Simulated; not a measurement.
# Structure of VO₂

VO₂ (space group C2/m, No. 12), a = 4.931 Å, b = 2.847 Å, c = 5.312 Å and β = 107.9°. This is the relaxed structure, by PBEsol.

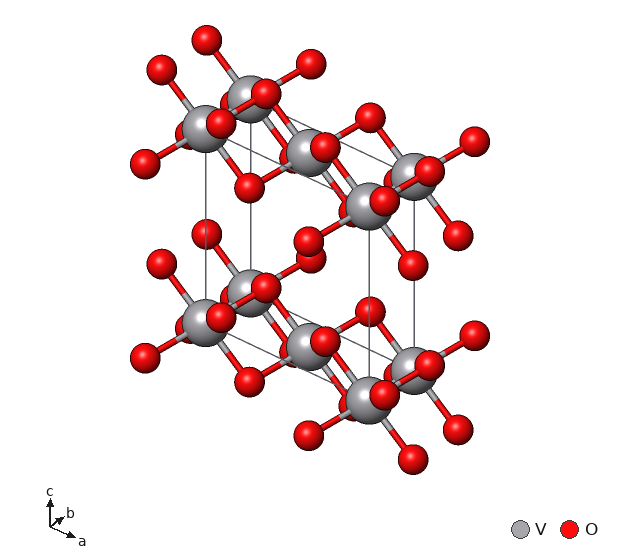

The frame is the conventional cell. Atoms beyond the cell are drawn where they complete the neighbours of those inside.

## Read from the plot

1. How many O atoms surround each V, and how are they arranged?
2. And seen from O: to which atoms is it bound?
3. Which formula do these two numbers give?

## Answers

1. Six O, at the corners of an octahedron, 1.92 Å away.
2. To three V.
3. Each V has 6 bonds to O and each O has 3 to V, so there are 6/3 = 2 O for each V: VO₂.

Cost of the run (cell relaxation, PBEsol, spin-polarised, VO2, 3 atoms, k-mesh 20×20×8, cutoff 420 eV): 3.9 min of wall time on 4 threads of Arm Neoverse V1, shared host.
